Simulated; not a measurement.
Run report: Na3I4, single-point calculation

The run: single-point calculation of Na3I4 (slab, 7 atoms in the cell). Method and program: DFT PBE, scalar-relativistic, plane waves, PAW, no spin polarisation.

The structure derives from an entry of the Crystallography Open Database. It belongs to a series of runs on one base structure; here: clean surface. Figures and captions count atoms from 1; the log counts them from 0 in places.

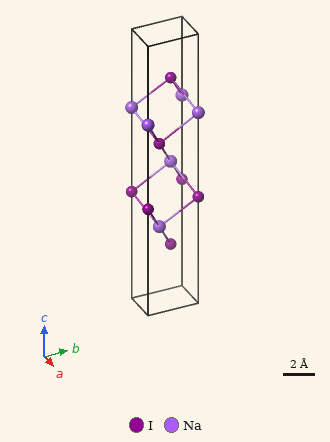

The structure as given in the input (ball-and-stick view of the cell of the calculation, with the vacuum cut short, seen slightly off an axis). Near neighbours in the crystal (not all of them lie inside the picture): I has 3 Na at 3.24 Å; Na has 6 I at 3.24 to 3.28 Å; I has 6 Na at 3.24 to 3.28 Å.

## Key numbers

```json
{"quantity": "outcome", "value": "converged"}
{"quantity": "electrons treated", "value": "95"}
{"quantity": "free energy", "value": "−34517.5171 eV"}
{"quantity": "work function, top face", "value": "7.06 eV"}
{"quantity": "work function, bottom face", "value": "7.06 eV"}
{"quantity": "Fermi energy", "value": "−2.150 eV"}
{"quantity": "gap on the k-point mesh", "value": "none (metallic)"}
{"quantity": "work function (upper face)", "value": "7.06 eV"}
{"quantity": "largest force (length of the vector)", "value": "0.080 eV/Å"}
{"quantity": "hardware", "value": "1 thread of Intel Xeon (Granite Rapids), 64 GiB of memory available, shared host"}
{"quantity": "wall time", "value": "49 s"}
{"quantity": "peak memory", "value": "0.94 GiB"}
```

## Notes

Warnings of the run: the exchange-correlation potential is rough where the density is thin. The cell holds an odd number of electrons but the run has no spin polarisation, so it comes out as a metal.

## Input
```yaml
crystal:
  lattice:
    - [4.57696077, 0.0, 0.0]
    - [-2.28848039, 3.9637643, 0.0]
    - [0.0, 0.0, 28.2112183266]
  atoms:
    - { symbol: I, position: [0.3333333337, 0.6666666666, 0.3012985792] }
    - { symbol: Na, position: [0.6666666671, 0.3333333337, 0.3675323896] }
    - { symbol: I, position: [0.0, 0.0, 0.4337661896] }
    - { symbol: Na, position: [0.3333333337, 0.6666666666, 0.5012442475] }
    - { symbol: I, position: [0.6666666671, 0.3333333337, 0.5680037786] }
    - { symbol: Na, position: [0.0, 0.0, 0.6371588391] }
    - { symbol: I, position: [0.3333333337, 0.6666666666, 0.7034753818] }
basis:
  ecutwfc: 420
  fft_grid_basis: typed
kpoints:
  mp_grid: { grid: [15, 15, 1] }
hamiltonian:
  xc: pbe
scf:
  occupations: { method: gaussian, width: 0.05 }
output:
  forces: true
  eigenvalues: true
  band_densities:
    - { e_range: [-2.0, -1.0] }
    - { e_range: [-1.0, -0.5] }
    - { e_range: [-0.5, -0.25] }
    - { e_range: [-0.25, 0.0] }
    - { e_range: [0.0, 0.25] }
    - { e_range: [0.25, 0.5] }
    - { e_range: [0.5, 1.0] }
    - { e_range: [1.0, 1.5] }
  band_residual_tolerance: 1.0e-05
  write_potential: true
  elf: true
  write_density: true
  volumetric_format: npy
efield:
  axis: 3
  dipole_correction: true
  ramp_width: 0.04
checkpoint:
  read: start.run
  write: ck
  compress: false
  write_wavefunctions: false
  write_every: 100000
```

Run as:
```bash
dft run input.yaml --threads 1 --pin off --max-ram 2211MiB --backend cpu --events-out ev --progress --plain --runs-dir out
```

## Log
```
Engine: dft, x86_64-unknown-linux-gnu
Pseudopotentials: kind: paw
Pseudopotential: I, paw, valence charge 17, recommended cutoff 420 eV (normal), I.paw
Pseudopotential: Na, paw, valence charge 9, recommended cutoff 420 eV (normal), Na.paw
Functional definition: PBE
  parameter kappa = 0.804
  parameter beta = 0.06672455060314922
  exchange = pbe_x(kappa = kappa, mu = beta*pi^2/3)
  correlation = pbe_c(beta = beta)
Crystal: 7 atoms, lattice volume = 511.808 Å³
Basis set: ecut = 420 eV, 10073 PW (Γ), exchange–correlation on 64×64×384 points (8 copies of the dense FFT grid, shifted against one another)
Bands: 57, of which v1, the nominal top of the filled ones, is band 48 counted from 1 (47 counted from 0)
Symmetry: 6 space group operations
Space group: P3m1 (ITA 156), of the structure as read, at distance tolerance 8.0e-5 Å
k-points: 27 of 225 (time reversal used)
Non-local potential: I, projectors of the file, l = 0: 2, l = 1: 2, l = 2: 2, l = 3: 2
Non-local potential: Na, projectors of the file, l = 0: 3, l = 1: 2, l = 2: 1
PAW form: soft (Blöchl's): semilocal exchange-correlation on the pseudo side does not see the compensation charge
PAW one-centre angular grid: I, 590 points (default); XC on 64 Gauss nodes
PAW one-centre angular grid: Na, 110 points (default); XC on 64 Gauss nodes
Initial density: read from a saved state, or passed on in memory by an earlier SCF of this step, an earlier step, the calling program or the single point that the run made first
Stability of the state it starts from, as read at its close in the unpolarized treatment: not read negative (Ritz values of 1 − χ₀K, real part plus size of imaginary part, from 1.1 to 1.1, by its mixing steps under the symmetry group of the SCF that read it)
Initial wavefunctions: pseudopotential atomic-orbital guess
Functional: x = pbe(κ = 0.804, μ = 0.2195149727645171), c = pbe(β = 0.06672455060314922)
iter 1 solved again at ethr=4.85e-7 eV; its pass at ethr=3.10e-3 eV (dr2=4.61e-4 eV) is discarded
SCF iter   1: F=—  HF=-34517.516927 eV  |F-HF|=—  |Δ(HF+E_count)|=         —  Δρ=3.92e-5  dr2=6.27e-5  ethr=4.85e-7  p=0.000 e·Å  D=1.34e-4 V/Å  ΔV_dip=-0.00 eV  dr2_dipole=3.18e-6  V_vac-E_F(+/−)=7.06/7.06 eV  ⟨swp⟩=3.7  Hψ=12601  notcnv=0
efield: sawtooth ramp at fractional position 0.9800 (handed on by an earlier solve), width 0.0400; the density the first Hamiltonian is built on has a dipole p = 0.000 e·Å; the dipole correction subtracts the counter field D = 1.34e-4 V/Å, which shifts the + side's vacuum level by -0.00 eV against the − side's; the planar-averaged density in the ramp window peaks in size at 3.8e-6 e/Å³
preconditioner: auto → LDOS  [metal: Δε(μ)=0.002 eV  Ē_g=9.558 eV  σ=0.050 eV  W_gap=0.02  n_scr=84 (ndim 8)  ℏωp=9.1 eV  f_vac=0.489  D(μ)=7.62/eV (n_scr^D=32)  β→1.0]
SCF iter   2: F=—  HF=-34517.517066 eV  |F-HF|=—  |Δ(HF+E_count)|=   1.39e-4  Δρ=1.47e-5  dr2=1.22e-5  ethr=6.60e-8  p=0.000 e·Å  D=1.44e-4 V/Å  ΔV_dip=-0.00 eV  dr2_dipole=2.96e-8  V_vac-E_F(+/−)=7.06/7.06 eV  ⟨swp⟩=1.0  Hψ=1539  notcnv=0
SCF iter   3: F=—  HF=-34517.517065 eV  |F-HF|=—  |Δ(HF+E_count)|=   5.41e-7  Δρ=1.24e-5  dr2=9.90e-7  ethr=1.29e-8  p=0.000 e·Å  D=1.43e-4 V/Å  ΔV_dip=-0.00 eV  dr2_dipole=1.45e-8  V_vac-E_F(+/−)=7.06/7.06 eV  ⟨swp⟩=2.0  Hψ=2307  notcnv=0
SCF iter   4: F=—  HF=-34517.517065 eV  |F-HF|=—  |Δ(HF+E_count)|=   5.10e-9  Δρ=3.88e-6  dr2=1.40e-7  ethr=1.04e-9  p=0.000 e·Å  D=1.41e-4 V/Å  ΔV_dip=-0.00 eV  dr2_dipole=1.55e-8  V_vac-E_F(+/−)=7.06/7.06 eV  ⟨swp⟩=2.0  Hψ=2738  notcnv=0
SCF iter   5: F=-34517.517065 eV  HF=-34517.517065 eV  |F-HF|=3.24e-9  |Δ(HF+E_count)|=   1.43e-8  Δρ=4.62e-7  dr2=5.83e-9  ethr=1.05e-10  p=0.000 e·Å  D=1.40e-4 V/Å  ΔV_dip=-0.00 eV  dr2_dipole=1.74e-9  V_vac-E_F(+/−)=7.06/7.06 eV  ⟨swp⟩=23.9  Hψ=12620  notcnv=0
SCF 1 converged in 5 iterations: F = -34517.517065 eV  dr2 = 5.83e-9
  greatest PAW one-centre occupation: 0.999 electrons in one spin orbital (limit 2), on the Na atom at site 5 (counted from 0), in its partial waves of l = 0
WARN: The output density's exchange-correlation potential varies sharply where the density is thin. Do not read a vacuum level from v_tot or v_xc, or from such a field of the output density. On a cell that repeats whose density bears no net charge and no dipole along the vacuum's axis use v_es (v_loc + v_h of the components); under efield.dipole_correction with no amplitude use v_es + v_field, which holds any external_charges[].barrier, or the levels of the report's work_function block, which leave it out; under a non-zero efield.amplitude the vacuum is tilted and has no level; on a cell that repeats and bears such a dipole with no correction it is tilted too, and efield.dipole_correction with no amplitude gives each side of its ramp a level where efield: is served; in a cell that repeats whose density bears a net charge (total_charge, or a fill off its count) it is curved and has none; of a slab under crystal.periodic whose density bears no net charge use v_es, which has a level on each side, short of where the two are joined; of another it falls or rises all the way out and has none; of a slab beside external_charges read slab_vacuum_level instead, which it has where they leave it neutral. The grid or the basis barely resolves most such structure, and the values can differ between equally converged runs; as a rule a tighter scf.convergence.dr2_threshold does not remove it. Where the density itself ripples (under the LDA too) a higher basis.ecutwfc lessens it. The files hold the spikes' plane waves up to the density's cutoff. Files: v_tot_of_output_density and the like, and their columns of v_z.tsv (output.write_potential); v_xc_of_output_density and the like, and their columns of v_comp_z.tsv (output.write_potential_components). Measured: with its Gaussian average of σ = 0.25 Å subtracted twice, the exchange-correlation potential is over 0.1 eV at 9 of the grid points where the equally averaged density (valence and model cores) is under 1e-3 e/Å³, and 0.116 eV at the most among them, at an averaged density of 9.2e-4 e/Å³. The input density's (outcome.potential() and, of a run that writes arrays, v_tot and v_xc) is over 0.1 eV, so measured, at 10 points of its own thin density, 0.116 eV at the most. See output.write_potential in the manual, Limitations
SCF converged after 5 iterations
Free energy (F): -34517.517065 eV
Harris-Foulkes:  -34517.517065 eV  (|F-HF|=3.24e-9)
Internal energy: -34517.507486 eV  (E = F + TS)
E sigma→0 (E₀):  -34517.512276 eV
Entropy (-TS):   -0.009580 eV (-1.369 meV/atom)
Fermi energy:    -2.150129 eV
Dipole field:    D = 0.000105 V/Å  (p = 0.000297 e·Å, saw-weighted, corrected)
Work function:   Φ+ = 7.0607 eV   Φ− = 7.0636 eV
Levels:          The Fermi level and band energies are counted from a zero that moves with the ramp; work functions are not
--- Per-component energies (eV) ---
  E_band       = -2739.423621
  E_kinetic    = 1115.271445
  E_local      = -68064.703788  (includes V_loc(G=0)·N_el)
  E_nonlocal   = -17.387294
  E_hartree    = 33338.541352
  E_xc         = -627.534571
  E_vxc        = -662.259230  (∫ρ·V_xc dr)
  E_paw        = -20055.351679  (= ΣΔE_a)
  E_vpaw       = -1787.417571  (= ΣTr[D̂ρ^β])
  E_aug_tail   = -0.000136  (compensation charges beyond the density's cutoff)
  E_efield     = 0.000000  (sawtooth field / dipole correction)
  E_vefield    = -0.000488  (∫n·V_field dr)
  E_ewald      = 19793.657185
  E_smearing   = -0.009580  (= −TS)
  E_closure    = -0.000000  (closes the sum)
  Σ components = -34517.517065   (vs F -34517.517065, Δ=0.00e0)
--- Forces (eV/Å), atoms counted from 1 ---
  atom   1  I     -0.00000000     0.00000000    -0.02999889
  atom   2  Na     0.00000000    -0.00000000    -0.05289874
  atom   3  I     -0.00000000     0.00000000     0.08045693
  atom   4  Na    -0.00000000     0.00000000     0.00423084
  atom   5  I      0.00000000    -0.00000000    -0.00642875
  atom   6  Na    -0.00000000     0.00000000     0.00837131
  atom   7  I      0.00000000    -0.00000000    -0.00373060
  max |Σ_I F_I| component: 2.11e-6 eV/Å
--- Band table (eV; the first three rows and the last of 27) ---
  k-point 0: bands = ["-52.7390", "-52.5997", "-52.5606", "-45.3869", "-45.3869", "-45.3824", "-45.3824", "-45.3001", "-45.3001", "-45.2972", "-45.2972", "-45.2833", "-45.2833", "-45.2800", "-45.2800", "-45.2787", "-45.2698", "-45.2675", "-45.2560", "-45.2560", "-45.2530", "-45.2527", "-45.2527", "-24.6542", "-24.6528", "-24.6528", "-24.5156", "-24.5131", "-24.5131", "-24.4784", "-24.4743", "-24.4743", "-13.1468", "-13.0118", "-12.8197", "-12.8045", "-4.0806", "-3.4229", "-2.6472", "-2.3997", "-2.3997", "-2.2678", "-2.2678", "-2.2325", "-1.9868", "-1.9868", "-1.9802", "-1.9802", "1.8857", "2.6989", "3.3013", "3.4013", "4.6070", "4.7362", "5.4201", "5.5231", "5.5231"]
  k-point 1: bands = ["-52.7390", "-52.5997", "-52.5606", "-45.3869", "-45.3869", "-45.3824", "-45.3824", "-45.3001", "-45.3001", "-45.2972", "-45.2972", "-45.2833", "-45.2833", "-45.2800", "-45.2800", "-45.2787", "-45.2698", "-45.2674", "-45.2560", "-45.2560", "-45.2530", "-45.2527", "-45.2526", "-24.6541", "-24.6529", "-24.6528", "-24.5155", "-24.5132", "-24.5131", "-24.4784", "-24.4745", "-24.4744", "-13.1368", "-13.0040", "-12.8131", "-12.7986", "-4.0587", "-3.4178", "-2.6835", "-2.4774", "-2.4218", "-2.3228", "-2.2842", "-2.2451", "-2.0669", "-2.0521", "-2.0016", "-1.9941", "2.0155", "2.8153", "3.4151", "3.5114", "4.6376", "4.7672", "5.2926", "5.4044", "5.5927"]
  k-point 2: bands = ["-52.7390", "-52.5997", "-52.5606", "-45.3869", "-45.3869", "-45.3824", "-45.3824", "-45.3001", "-45.3001", "-45.2972", "-45.2972", "-45.2833", "-45.2833", "-45.2800", "-45.2800", "-45.2787", "-45.2698", "-45.2674", "-45.2560", "-45.2560", "-45.2530", "-45.2527", "-45.2526", "-24.6540", "-24.6534", "-24.6529", "-24.5154", "-24.5137", "-24.5132", "-24.4783", "-24.4750", "-24.4745", "-13.1081", "-12.9819", "-12.7943", "-12.7818", "-3.9959", "-3.4144", "-2.8476", "-2.6652", "-2.4817", "-2.4104", "-2.3307", "-2.3215", "-2.2871", "-2.1737", "-2.0430", "-2.0332", "2.3456", "3.1008", "3.6974", "3.7867", "4.6958", "4.8351", "4.9298", "5.2419", "5.3720"]
  k-point 26: bands = ["-52.7390", "-52.5997", "-52.5605", "-45.3868", "-45.3868", "-45.3823", "-45.3823", "-45.3001", "-45.3001", "-45.2972", "-45.2972", "-45.2833", "-45.2833", "-45.2799", "-45.2799", "-45.2786", "-45.2697", "-45.2673", "-45.2560", "-45.2560", "-45.2529", "-45.2526", "-45.2526", "-24.6553", "-24.6553", "-24.6531", "-24.5156", "-24.5155", "-24.5145", "-24.4773", "-24.4770", "-24.4770", "-12.8509", "-12.8171", "-12.6426", "-12.6406", "-3.7709", "-3.7292", "-3.6937", "-3.4274", "-3.2649", "-3.2467", "-3.0415", "-3.0355", "-2.6468", "-2.6322", "-2.4077", "-2.3596", "3.6375", "3.7912", "3.8282", "4.6796", "4.7075", "5.1105", "5.2483", "5.7562", "5.8301"]
--- Band densities, each state counted as filled ---
  window                                       electrons  max residual (eV)  cut levels
  e_range: [-2, -1]                             7.484444             3.3e-9           0
  e_range: [-1, -0.5]                           6.275556             3.4e-9           0
  e_range: [-0.5, -0.25]                        3.973333             3.3e-9           0
  e_range: [-0.25, 0]                           5.324444             3.5e-9           0
  e_range: [0, 0.25]                            0.835556             2.9e-6           0
  e_range: [0.25, 0.5]                          0.000000                  -           0
  e_range: [0.5, 1]                             0.000000                  -           0
  e_range: [1, 1.5]                             0.000000                  -           0
```

## File band_densities.tsv
```
# window	n_electrons	max_residual_ev	n_cut_levels
# fermi_ev = -2.150129
# range_zeros_ev = -2.150129
# range_zeros_ev: from where a range's energies are measured, in spin up and in spin down where the run solves two channels
e_range_-2_-1	7.484444	3.328e-9	0
e_range_-1_-0.5	6.275556	3.409e-9	0
e_range_-0.5_-0.25	3.973333	3.261e-9	0
e_range_-0.25_0	5.324444	3.524e-9	0
e_range_0_0.25	0.835556	2.913e-6	0
e_range_0.25_0.5	0.000000	-	0
e_range_0.5_1	0.000000	-	0
e_range_1_1.5	0.000000	-	0
```

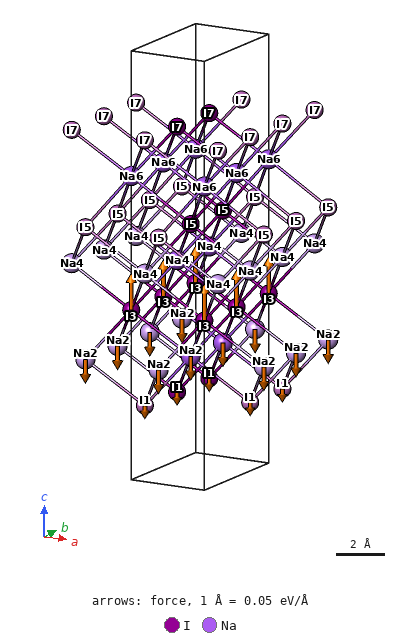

Forces on the atoms as orange arrows (ball-and-stick view of the 1 × 2 repeat of the cell, with the vacuum cut short, seen slightly off an axis; neighbours outside the cell are drawn fainter; atoms are numbered from 1 in the order of the input); the smallest are left out. The largest act on I3 (0.08 eV/Å); Na2 (0.05 eV/Å); I1 (0.03 eV/Å). The geometry is not a stationary point of this energy.

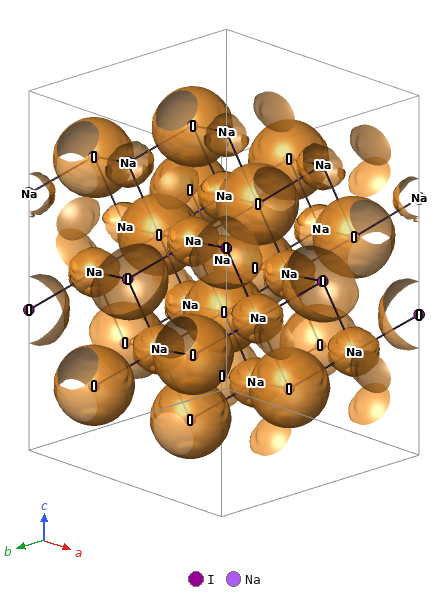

Isosurface of the valence charge density (pseudo) at 0.1 e/Å³ (orange), seen at an oblique angle. Sticks mark near contacts. At this value the density breaks into separate islands; it holds about 95 % of the electrons treated as valence (semicore included). It is pinched off along the Na–I (3.24 Å) and Na–I (3.28 Å) contacts. On the grid the lowest density along these lines, outside the cores, is 0.06 e/Å³ (Na–I, 3.24 Å) and 0.05 e/Å³ (Na–I, 3.28 Å). The fields are those of the smooth PAW valence density.

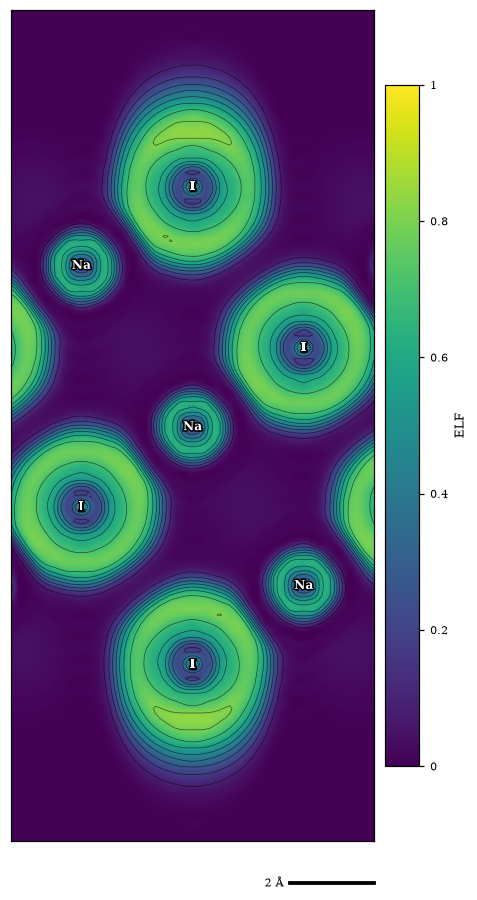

ELF on the (110) plane of the calculation cell, a cut from vacuum to vacuum. The section cuts through I and Na sites. Na–I (3.24 Å): the ELF is about 0.65 at the midpoint (no shared pair; the contact is polar). Na–I (3.26 Å): the ELF is about 0.65 at the midpoint (no shared pair; the contact is polar). The strong features right at Na lie inside the PAW spheres (semicore, d or f shells) and say nothing about bonding.
